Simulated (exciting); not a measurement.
# Energy of CuPb along an even scaling of the cell

System: CuPb (2 atoms in the cell).
Method: Kohn-Sham DFT of a periodic cell, PBE, all-electron LAPW+lo, shipped species files, no spin polarisation (exciting sodium).

The 7 runs differ only in the geometry, by an even scaling of the cell at fixed fractional positions. The structure was made by swapping elements on the sites of another compound; it need not be a known phase.

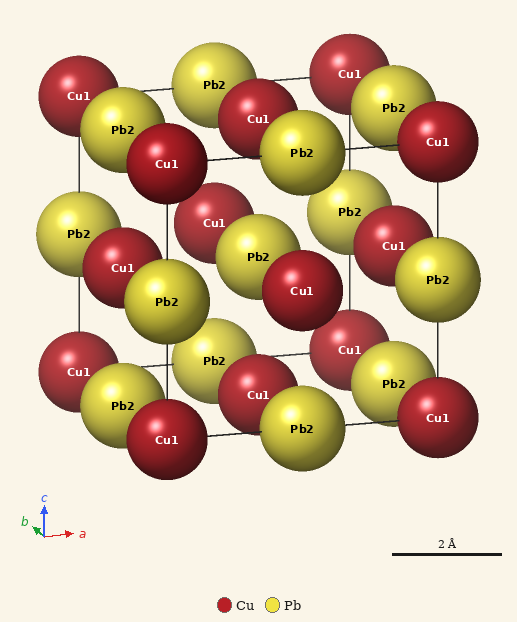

Figure 1. The structure of run 4 (spheres-only view of the cell 4 times as large as that of the calculation, set on its symmetry axes, seen slightly off an axis; atoms are numbered from 1 in the order of the input). An atom can appear more than once, as a periodic image.

**Input of run 4**
```
<input>
  <title>CuPb</title>
  <structure speciespath="./" tshift="false">
    <crystal scale="1">
      <basevect>0.000000000000 4.937677768741 4.937677768741</basevect>
      <basevect>4.937677768741 0.000000000000 4.937677768741</basevect>
      <basevect>4.937677768741 4.937677768741 0.000000000000</basevect>
    </crystal>
    <species speciesfile="Cu.xml" rmt="2">
      <atom coord="0.000000000000 0.000000000000 0.000000000000"/>
    </species>
    <species speciesfile="Pb.xml" rmt="2.3">
      <atom coord="0.500000000000 0.500000000000 0.500000000000"/>
    </species>
  </structure>
  <groundstate do="fromscratch" ngridk="9 9 9" rgkmax="9" gmaxvr="14" lmaxapw="10" lmaxmat="10" lmaxvr="8" xctype="GGA_PBE" stype="Fermi Dirac" swidth="0.00183747" nempty="14" ValenceRelativity="iora*" epsengy="1e-05" epspot="1e-05" maxscl="60" tforce="true" outputlevel="normal"/>
  <properties>
    <chargedensityplot>
      <plot3d>
        <box grid="19 19 19">
          <origin coord="0 0 0"/>
          <point coord="1 0 0"/>
          <point coord="0 1 0"/>
          <point coord="0 0 1"/>
        </box>
      </plot3d>
    </chargedensityplot>
    <elfplot>
      <plot3d>
        <box grid="19 19 19">
          <origin coord="0 0 0"/>
          <point coord="1 0 0"/>
          <point coord="0 1 0"/>
          <point coord="0 0 1"/>
        </box>
      </plot3d>
    </elfplot>
    <exccplot>
      <plot3d>
        <box grid="19 19 19">
          <origin coord="0 0 0"/>
          <point coord="1 0 0"/>
          <point coord="0 1 0"/>
          <point coord="0 0 1"/>
        </box>
      </plot3d>
    </exccplot>
  </properties>
</input>
```

Command:
```bash
OMP_NUM_THREADS=1 exciting_smp
```

Lattice vectors (Å) and fractional positions of run 4:
```
   0.000000    2.612907    2.612907
   2.612907    0.000000    2.612907
   2.612907    2.612907    0.000000
Cu  0.000000  0.000000  0.000000
Pb  0.500000  0.500000  0.500000
```

Run 6 has the same physical settings and fractional positions; its lattice vectors (Å) are:
```
   0.000000    2.647291    2.647291
   2.647291    0.000000    2.647291
   2.647291    2.647291    0.000000
```

**Results, with one run withheld**

```csv
run,volume per atom (Å³),"free energy per atom, from the lowest run given (meV)"
1,16.769,304.80
2,17.125,235.14
3,17.482,174.18
4,17.839,120.95
5,18.196,74.49
6,18.553,?
7,18.909,0.00
```

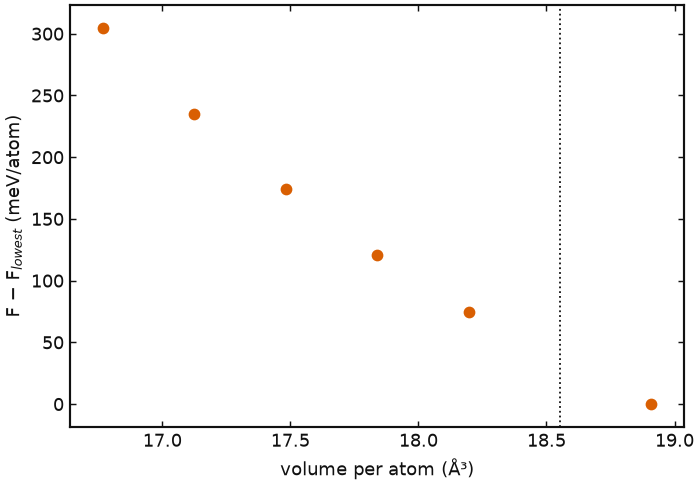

Figure 2. Free energy per atom of the runs given; the dotted line marks run 6.

Fit the runs given and predict run 6.

A cubic polynomial in V^(−2/3) (the Birch–Murnaghan form), fitted to the 6 runs given, misses them by at most 0.07 meV per atom. With x = V^(−2/3) − 0.14725 Å⁻², it reads F = 141.09 + 26501 x + 7.0067e+05 x² + 3.6521e+06 x³ (meV per atom). At run 6 it gives 34.45 meV per atom, and the run itself gives 34.59. The fit has no minimum inside this range.

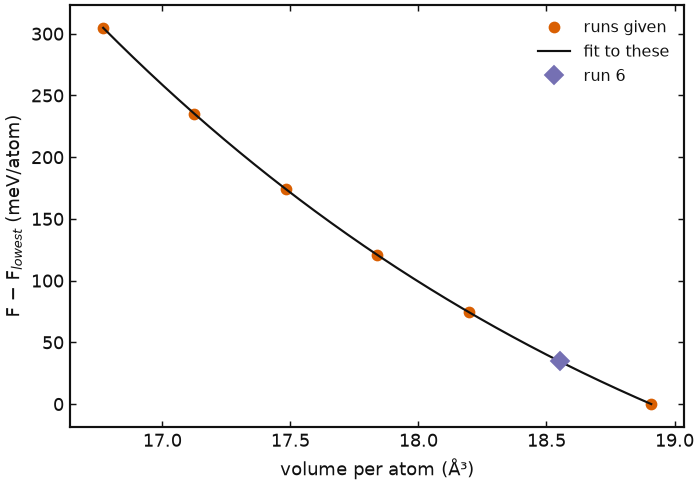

Figure 3. The fit and the withheld run.

**Some lines of the output (run 6)**
```
[...]
 Absolute change in total energy   (target) :  0.416833E-04  ( 0.100000E-04)
 Total energy                               :    -22583.65952879
 Fermi energy                               :         0.33992511
 DOS at Fermi energy (states/Ha/cell)       :        18.96616298
 Absolute change in total energy   (target) :  0.143441E-04  ( 0.100000E-04)
 Total energy                               :    -22583.65952954
 DOS at Fermi energy (states/Ha/cell)       :        18.96614477
 Absolute change in total energy   (target) :  0.750595E-06  ( 0.100000E-04)
 Total energy                               :    -22583.65952722
 Fermi energy                               :         0.33992510
 DOS at Fermi energy (states/Ha/cell)       :        18.96614400
 Absolute change in total energy   (target) :  0.231249E-05  ( 0.100000E-04)
 Total energy                               :    -22583.65952850
 DOS at Fermi energy (states/Ha/cell)       :        18.96614415
```

Notes: Spin–orbit coupling is left out, which matters for Pb.

Wall time of the runs with 2 atoms in the input: PBE equation of state (6 runs), 97 s to 2.5 min each; PBE single point, 2.7 min. They ran on one thread of Arm Neoverse V2. Each time covers all that its run computed. The hosts were shared with other jobs, which can slow a run.
